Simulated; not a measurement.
# V_O (site 2) (+1) in a 80-atom cell of B2O3 (Cmc2_1), part 2 of 2

Aim: the structure, spin and electronic states of V_O (site 2) in B2O3 (Cmc2_1) with charge +1. The model is a cell of 80 host atoms with 1 O taken out.

Plane-wave PAW DFT, PBEsol and LDA; relaxation and single points of a defect supercell at fixed charge in a uniform background.

So far: The structure; Geometry, PBEsol.

## Step 2: Geometry, PBEsol (continued)

Level of this step: plane-wave PAW DFT, PBEsol; relaxation of all atoms of a defect supercell at fixed charge in a uniform background.

Relaxation path:

| step | energy less that of the first step (eV) | largest force component (eV/Å) |
| --- | --- | --- |
| 1 | 0.0000 | 4.3533 |
| 2 | -3.0926 | 2.4231 |
| 3 | -4.4135 | 0.7975 |
| 4 | -4.4727 | 0.2188 |
| 5 | -4.4823 | 0.0697 |
| 6 | -4.4831 | 0.0224 |
| 7 | -4.4833 | 0.0117 |
| 8 | -4.4833 | 0.0073 |

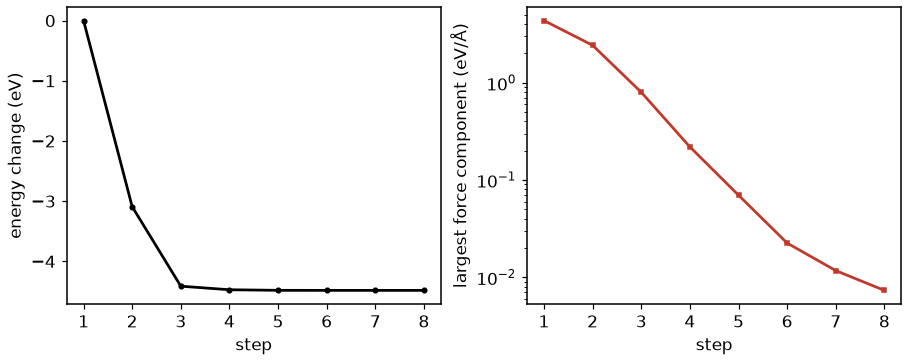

Energy and largest force along the relaxation.

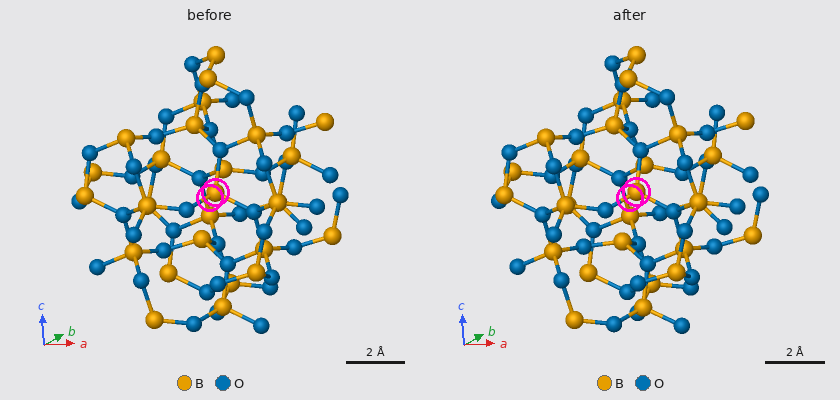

Before and after: the atoms that start within 5 Å of the centre. B72, which moves most, is ringed if it is among them. A ring with no atom in it marks the empty centre.

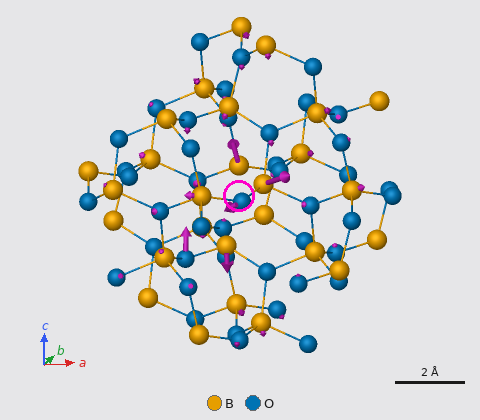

Displacements in the relaxation from the typed sites near the centre, exaggerated, the mean shift taken out; the longest in the cell stands for 0.22 Å. A ring marks the centre wherever it is empty.

The atoms that moved most (Å, from the sites as typed, ahead of the random displacement, the mean shift of all atoms taken out):

| atom | dx | dy | dz | length |
| --- | --- | --- | --- | --- |
| B72 | -0.047 | -0.199 | 0.076 | 0.218 |
| B32 | 0.113 | 0.154 | 0.071 | 0.203 |
| O25 | 0.020 | 0.019 | 0.120 | 0.124 |
| B61 | 0.007 | 0.000 | -0.101 | 0.101 |
| O56 | -0.014 | 0.072 | -0.043 | 0.085 |
| B12 | -0.045 | 0.022 | 0.005 | 0.050 |
| O29 | -0.028 | -0.024 | -0.004 | 0.037 |
| B54 | 0.031 | -0.016 | 0.006 | 0.035 |

The largest force component ends at 0.0073 eV/Å, within the tolerance of 0.01 eV/Å. The energy fell by 4.48 eV, counted from the randomly displaced start.

The atoms nearest to the centre after the run:

| atom | distance (Å) |
| --- | --- |
| B61 | 1.598 |
| B32 | 1.713 |
| B72 | 1.730 |
| O25 | 2.351 |
| O75 | 2.361 |
| O56 | 2.364 |
| O29 | 2.366 |
| O79 | 2.371 |
| O49 | 2.390 |
| O69 | 2.398 |
| O37 | 2.416 |

## Step 3: Single point on the relaxed structure

This run also reports how far each state near the gap is spread, and the spin density at the nuclei.

qp1_M1.point/input.yaml

```yaml
crystal:
  checkpoint: "../qp1_M1.relax.run"
  host: checkpoint
total_charge: 1
basis:
  ecutwfc: 420
  xc_grid: 2
hamiltonian:
  xc: pbesol
kpoints:
  mp_grid: { grid: [1, 1, 1], shift: [0.25, 0.25, 0.25] }
magnetization:
  spin_polarized: true
  initial_magnetization: 1
  spin_locking: { lock_magnetization: hard }
scf:
  occupations: { method: fixed }
  max_iter: 80
output:
  forces: true
  eigenvalues: true
  charged_corrections:
    epsilon: [3.12, 2.97, 3.02]
    static_epsilon: [6.32, 6.24, 6.26]
    defect_position: [0.539439, 0.669738, 0.459207]
  eigenstates: { localisation: true }
  populations: true
  efg: {}
checkpoint:
  read: "../qp1_M1.relax.run"
  write: "../qp1_M1.point.run"
  compress: false
  write_wavefunctions: false
  write_every: 100000
```

The run is started by

```bash
$ dft run input.yaml --threads 2 --pin off --max-ram 3768MiB --backend cpu --events-out ev --progress --plain --runs-dir out
```

Numbers of over 12 decimals in the logs are rounded to 6 here.

Output:

```text
[...]
crystal.checkpoint: the structure is that of <dir>, a `relax` run, at its step 8: its result, under pbesol at a charge of 1 e; 79 atoms read, 0 with a starting moment; crystal.structure_sha256 for this input is
[...]
Crystal: 79 atoms, lattice volume = 598.497 Å³
Basis set: ecut = 420 eV, 11727 PW (Γ), exchange–correlation on 128×128×120 points (8 copies of the dense FFT grid, shifted against one another)
Bands: 268, of which v1, the nominal top of the filled ones, is band 189 counted from 1 (188 counted from 0)
Symmetry: 1 space group operations
[...]
k-points: 1
[...]
Stability of the state it starts from, as read at its close in the collinear treatment: not read negative (Ritz values of 1 − χ₀K, real part plus size of imaginary part, from 1.1 to 1.3, by its mixing steps under no symmetry); [...]
Starting moments: Σ|m| = 1 μB on 79 of 79 sites; this step starts from the density that it was given
[...]
SCF iter   1: F=—  HF=-31322.304906 eV  |F-HF|=—  |Δ(HF+E_count)|=         —  Δρ=7.57e-7 (↑7.57e-7 ↓6.59e-7)  dr2=6.32e-9  dr2_m=1.57e-10  M=1.000 μB ∫|m|=1.027 μB  β_m=0.30  ethr=5.30e-12  ⟨swp⟩=4.0  Hψ=1264  notcnv=0
[...]
SCF iter   2: F=-31322.304906 eV  HF=-31322.304906 eV  |F-HF|=6.33e-10  |Δ(HF+E_count)|=  7.28e-12  Δρ=4.89e-7 (↑4.89e-7 ↓4.25e-7)  dr2=2.77e-9  dr2_m=8.38e-11  M=1.000 μB ∫|m|=1.027 μB  ethr=1.68e-12  ⟨swp⟩=2.0  Hψ=861  notcnv=0
SCF 1 converged in 2 iterations: F = -31322.304906 eV  dr2 = 2.77e-9
[...]
SCF converged after 2 iterations
[...]
Magnetization: 1.0000 μB (189.0000 up, 188.0000 down)
Absolute magnetization: 1.0288 μB (∫|ρ↑−ρ↓|, with the PAW one-centre terms)
[...]
Per-site moments (μB) at R_I (Å): [(-1.2651516404138313e-5, 0.568352), (2.359808803420212e-5, 0.570371), (4.916056347785579e-5, 0.568247), [... 76 left out ...]
Free energy (F): -31322.304906 eV
[...]
Internal energy: -31322.304906 eV  (E = F + TS)
E sigma→0 (E₀):  -31322.304906 eV
Fermi energy:    8.163646 (↑ 8.163646, ↓ 5.579740) eV
[...]
--- Forces (eV/Å), atoms counted from 1 ---
  atom   1  B     -0.00095497     0.00036478     0.00000670
  atom   2  B     -0.00050849     0.00027596    -0.00075762
  [... 22 atoms left out ...]
  atom  25  O      0.00104719    -0.00130478     0.00299404
  [... 3 atoms left out ...]
  atom  29  O      0.00030880     0.00231190    -0.00313405
  [... 2 atoms left out ...]
  atom  32  B     -0.00691043    -0.00395291    -0.00232887
  [... 16 atoms left out ...]
  atom  49  O      0.00059579     0.00142436    -0.00186037
  [... 6 atoms left out ...]
  atom  56  O      0.00136653    -0.00199938    -0.00139987
  [... 4 atoms left out ...]
  atom  61  B     -0.00067215    -0.00043599    -0.00354061
  [... 7 atoms left out ...]
  atom  69  O      0.00063794    -0.00018475     0.00321140
  [... 2 atoms left out ...]
  atom  72  B     -0.00381583     0.00307514     0.00154323
  [... 2 atoms left out ...]
  atom  75  O      0.00731050     0.00143053     0.00191024
  [... 3 atoms left out ...]
  atom  79  O     -0.00137093    -0.00061506    -0.00003305
  max |Σ_I F_I| component: 9.95e-5 eV/Å
--- PAW observables at the nuclei: V_zz in 10²¹ V/m², potentials from the cell's mean, atoms counted from 1 ---
  [... 48 lines on atoms farther from the defect left out ...]
  atom  25  O  V_zz =   +10.832651   η = 0.3170   by run symmetry: allowed
            electrostatic potential = -621.184042 V   contact ρ = 2139.635921 e/Å³   contact ρ_s (e/Å³): all electrons +0.137188, valence +0.223117
  [... 6 lines on atoms farther from the defect left out ...]
  atom  29  O  V_zz =   -11.699280   η = 0.0762   by run symmetry: allowed
[...]
atom  32  B  V_zz =    +1.833629   η = 0.6954   by run symmetry: allowed
[...]
atom  49  O  V_zz =   -13.580888   η = 0.1277   by run symmetry: allowed
[...]
atom  56  O  V_zz =   +10.468126   η = 0.4240   by run symmetry: allowed
[...]
atom  61  B  V_zz =    -1.066805   η = 0.5627   by run symmetry: allowed
[...]
atom  69  O  V_zz =   -14.286543   η = 0.0126   by run symmetry: allowed
[...]
atom  72  B  V_zz =    +1.694066   η = 0.6688   by run symmetry: allowed
[...]
atom  75  O  V_zz =   +11.310098   η = 0.5953   by run symmetry: allowed
[...]
atom  79  O  V_zz =   -12.759666   η = 0.0944   by run symmetry: allowed
[...]
F Makov-Payne    = n/a  (the rows are of the electrons' constant alone; dft place-levels tells what screens the charge)
[...]
--- Band table (eV) ---
[...]
--- Löwdin populations: 79 sites ---
  site symbol       q [e]    m [muB]
     0      B      2.3999     0.0000
     1      B      2.4003     0.0004
  [... 22 atoms left out ...]
    24      O      6.3427     0.0523
  [... 3 atoms left out ...]
    28      O      6.2682     0.0279
  [... 2 atoms left out ...]
    31      B      2.4416     0.2025
  [... 16 atoms left out ...]
    48      O      6.2903     0.0085
  [... 6 atoms left out ...]
    55      O      6.3335     0.0436
  [... 4 atoms left out ...]
    60      B      2.5199     0.3346
  [... 7 atoms left out ...]
    68      O      6.2896     0.0090
  [... 2 atoms left out ...]
    71      B      2.4377     0.1576
  [... 2 atoms left out ...]
    74      O      6.3612     0.0298
  [... 3 atoms left out ...]
    78      O      6.2833     0.0140
  spilling = 0.007336 (of n_electrons = 377.000000)
```

Wall time 34 s (2 threads of Arm Neoverse V2, shared host); peak memory 1.7 GiB.

States next to the filling edge at the first k-point, on the run's own zero (eigenstates.tsv). The participation number counts the atoms that a state is spread over, of 79; bands count from 0.

| spin | band | energy (eV) | occupation | participation | largest share on | share |
| --- | --- | --- | --- | --- | --- | --- |
| down | 182 | 5.365 | 1.00 | 27.1 | O5 | 0.11 |
| down | 183 | 5.401 | 1.00 | 30.2 | O36 | 0.08 |
| down | 184 | 5.451 | 1.00 | 29.1 | O26 | 0.08 |
| down | 185 | 5.471 | 1.00 | 21.1 | O46 | 0.12 |
| down | 186 | 5.505 | 1.00 | 23.7 | O66 | 0.10 |
| down | 187 | 5.580 | 1.00 | 33.7 | O45 | 0.06 |
| down | 188 | 9.349 | 0.00 | 8.0 | B61 | 0.24 |
| down | 189 | 12.351 | 0.00 | 5.6 | B32 | 0.37 |
| down | 190 | 12.499 | 0.00 | 6.3 | B61 | 0.29 |
| down | 191 | 14.312 | 0.00 | 51.5 | B72 | 0.05 |
| down | 192 | 14.463 | 0.00 | 54.8 | B70 | 0.04 |
| up | 183 | 5.395 | 1.00 | 29.6 | O36 | 0.08 |
| up | 184 | 5.448 | 1.00 | 28.8 | O26 | 0.08 |
| up | 185 | 5.468 | 1.00 | 20.9 | O46 | 0.12 |
| up | 186 | 5.503 | 1.00 | 23.5 | O66 | 0.10 |
| up | 187 | 5.576 | 1.00 | 33.2 | O45 | 0.06 |
| up | 188 | 8.164 | 1.00 | 8.2 | B61 | 0.25 |
| up | 189 | 11.582 | 0.00 | 5.0 | B32 | 0.35 |
| up | 190 | 11.826 | 0.00 | 4.8 | B72 | 0.43 |
| up | 191 | 14.266 | 0.00 | 45.9 | B72 | 0.06 |
| up | 192 | 14.412 | 0.00 | 52.4 | B44 | 0.04 |
| up | 193 | 14.595 | 0.00 | 60.6 | B70 | 0.04 |

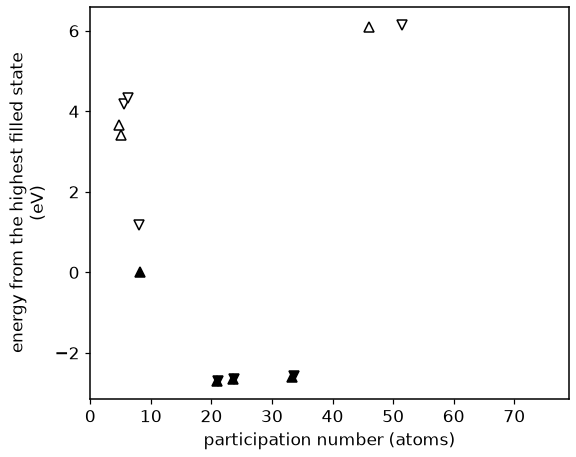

States next to the filling edge at the first k-point: energy against spread. Filled marks are occupied, open marks empty; triangles up and down are the spins.

Under PBEsol at one point at (¼, ¼, ¼), the highest filled state is spin up, spread over 8 of 79 atoms, and the lowest empty one, 1.19 eV above it, is spin down, spread over 8 of 79 atoms.

Valence electrons by atom (Löwdin), nearest atoms first, with the excess over far atoms of the same element, which can also hold differences between inequivalent host sites (the log counts sites from 0):

| atom | distance from the centre (Å) | electrons | excess |
| --- | --- | --- | --- |
| B61 | 1.60 | 2.520 | 0.121 |
| B32 | 1.71 | 2.442 | 0.042 |
| B72 | 1.73 | 2.438 | 0.038 |
| O25 | 2.35 | 6.343 | 0.017 |
| O75 | 2.36 | 6.361 | 0.035 |
| O56 | 2.36 | 6.334 | 0.007 |
| O29 | 2.37 | 6.268 | -0.058 |
| O79 | 2.37 | 6.283 | -0.043 |

The largest moments in the atoms' spheres: B61 0.05, O25 0.03, O56 0.03, B32 0.03, O29 0.02, O75 0.02 μB.

Contact couplings A = (2/3) μ0 ge μB gN μN ρs / (2S h), for each element's most abundant magnetic isotope:

| atom | isotope | distance from the centre (Å) | contact spin density (e/Å³) | A (MHz) |
| --- | --- | --- | --- | --- |
| B61 | 11B | 1.60 | 0.540 | 114.8 |
| O75 | 17O | 2.36 | 0.520 | -46.7 |
| B32 | 11B | 1.71 | 0.196 | 41.8 |
| O69 | 17O | 2.40 | 0.247 | -22.2 |
| B72 | 11B | 1.73 | 0.0985 | 20.9 |
| O27 | 17O | 2.44 | 0.219 | -19.7 |
| O49 | 17O | 2.39 | 0.172 | -15.5 |
| O56 | 17O | 2.36 | 0.172 | -15.5 |
| B53 | 11B | 3.77 | 0.0679 | 14.4 |
| O29 | 17O | 2.37 | 0.147 | -13.2 |

## Step 4: Single point, LDA

LDA on the same structure is run to see how far the result rests on the functional, though not on the errors that semilocal functionals share.

qp1_M1.lda/input.yaml

```yaml
crystal:
  checkpoint: "../qp1_M1.relax.run"
  host: checkpoint
total_charge: 1
basis:
  ecutwfc: 420
  xc_grid: 2
hamiltonian:
  xc: lda
kpoints:
  mp_grid: { grid: [1, 1, 1], shift: [0.25, 0.25, 0.25] }
magnetization:
  spin_polarized: true
  initial_magnetization: 1
  spin_locking: { lock_magnetization: hard }
scf:
  occupations: { method: fermi_dirac, width: 0.01 }
  max_iter: 80
output:
  forces: true
  eigenvalues: true
  charged_corrections:
    epsilon: [3.12, 2.97, 3.02]
    static_epsilon: [6.32, 6.24, 6.26]
    defect_position: [0.539439, 0.669738, 0.459207]
checkpoint:
  write: "../qp1_M1.lda.run"
  compress: false
  write_wavefunctions: false
  write_every: 100000
```

Output:

```text
[...]
Crystal: 79 atoms, lattice volume = 598.497 Å³
Basis set: ecut = 420 eV, 11727 PW (Γ), exchange–correlation on 128×128×120 points (8 copies of the dense FFT grid, shifted against one another)
Bands: 268, of which v1, the nominal top of the filled ones, is band 189 counted from 1 (188 counted from 0)
Symmetry: 1 space group operations
[...]
k-points: 1
[...]
Starting moments: Σ|m| = 1 μB on 79 of 79 sites
[...]
SCF iter   1: F=—  HF=-30998.574783 eV  |F-HF|=—  |Δ(HF+E_count)|=         —  Δρ=6.65e-2 (↑6.53e-2 ↓6.65e-2)  dr2=7.85e1  dr2_m=1.18e-1  M=1.000 μB ∫|m|=1.017 μB  β_m=0.30  ethr=3.10e-3  ⟨swp⟩=6.0  Hψ=2076  notcnv=0  defer=84
[...]
--- Forces (eV/Å), atoms counted from 1 ---
  atom   1  B     -0.02845741     0.03001382    -0.01801593
  atom   2  B      0.02889503    -0.02841431    -0.01967067
  [... 22 atoms left out ...]
  atom  25  O      0.03639818    -0.24436718     0.05773992
  [... 3 atoms left out ...]
  atom  29  O      0.01777185    -0.05787568    -0.00627332
  [... 2 atoms left out ...]
  atom  32  B      0.09260535     0.04698486     0.02137591
  [... 16 atoms left out ...]
  atom  49  O     -0.09237948    -0.06917484    -0.01780488
  [... 6 atoms left out ...]
  atom  56  O      0.02383825     0.14296096     0.17859776
  [... 4 atoms left out ...]
  atom  61  B     -0.08075098     0.04153854    -0.20465493
  [... 7 atoms left out ...]
  atom  69  O      0.04974499     0.08601583    -0.04464791
  [... 2 atoms left out ...]
  atom  72  B     -0.05680641    -0.10882492     0.01164551
  [... 2 atoms left out ...]
  atom  75  O      0.00218436     0.29302447     0.16579496
  [... 3 atoms left out ...]
  atom  79  O      0.01673657     0.01019812    -0.05912211
  max |Σ_I F_I| component: 1.93e-5 eV/Å
[...]
--- Band table (eV) ---
[...]
[key lines of the parts left out:]
SCF converged after 10 iterations
Magnetization: 1.0000 μB (189.0000 up, 188.0000 down)
Free energy (F): -30971.937706 eV
Fermi energy:    8.463361 (↑ 9.711070, ↓ 7.113395) eV
```

It took 41 s on 2 threads; peak memory 1.8 GiB.

Reading the cycles: dr2 is the Hartree energy of the density residual (eV), the measure of convergence; HF is the Harris–Foulkes estimate of the energy, which meets the free energy F at convergence.

Under LDA at one point at (¼, ¼, ¼) the largest force component on this structure is 0.29 eV/Å, so it isn't at rest in these settings. Filled and empty levels lie 0.82 eV apart, against 1.19 eV under PBEsol at the same k-points.

The largest moments in the atoms' spheres: B61 0.05, O25 0.04, O56 0.03, B32 0.03, O29 0.02, O75 0.02 μB.

From the caveats of place-levels on the PBEsol run of this state at one point at (¼, ¼, ¼), each cut to its opening words:

- charge +1 (1 μB): how wide its charge is, is not read beside other atoms or cores, and a band state would take no correction
- charge +1 (1 μB): its displacements don't fall off away from the defect: farther atoms stand 0.01 Å off the host's places

## Step 5: What came out

| Quantity | Value |
| --- | --- |
| charge | +1 |
| total moment | 1.00 μB, locked in the input |
| energy gained in the first finished relaxation of this state as set up | 4.48 eV, from the randomly displaced start |
| largest displacement from the ideal sites (PBEsol) | 0.22 Å |
| atoms nearest to the centre (PBEsol) | B 1.60, B 1.71, B 1.73, O 2.35, O 2.36, O 2.36, O 2.37, O 2.37, O 2.39, O 2.40, O 2.42 Å |
| highest filled state at the first k-point | spin up, spread over 8 of 79 atoms |
| lowest empty state at the first k-point | 1.19 eV above it, spin down, spread over 8 of 79 atoms |
| largest contact hyperfine coupling | 115 MHz (11B, B61) |

In words: At charge +1 the cell relaxes by 4.48 eV from its start (a figure that depends in part on that start) in its first finished relaxation; after the last one (PBEsol) atoms stand up to 0.22 Å from the ideal sites; at the first k-point the highest filled state is spread over 8 of 79 atoms and the lowest empty one lies 1.19 eV above it. place-levels (PBEsol) holds charge +1 at 1 μB, and puts (+2/+1) at 2.67 eV (no change of the lowest state) and (+1/0) at 2.02 eV (no change of the lowest state) above the valence top, with a gap of 8.41 eV. The energy fell by 4.483 eV from the randomly displaced start; against the sites as typed, B72 ends farthest off, by 0.22 Å, once the mean shift is taken out. Limits: one k-point off the zone centre stands for the whole zone; the images are only 8.3 Å apart; PBEsol makes the gap too small and tends to spread out bound carriers.

[Logs are printed without paths, hosts, clocks, repeated set-up lines and the standing remarks that a program may print on its own settings, such as how far it seeks lower states.]

[Hosts, paths, dates, database ids (printed as entryN), source tags and the programs' standing remarks are cut or masked in the printed files.]

[A defect's name tells the site on which it was built; relaxed atoms can leave that site.]

[For some hosts the program warned that the k-mesh of the response run may be too coarse for force constants and the static dielectric constant; such warnings are not shown here.]
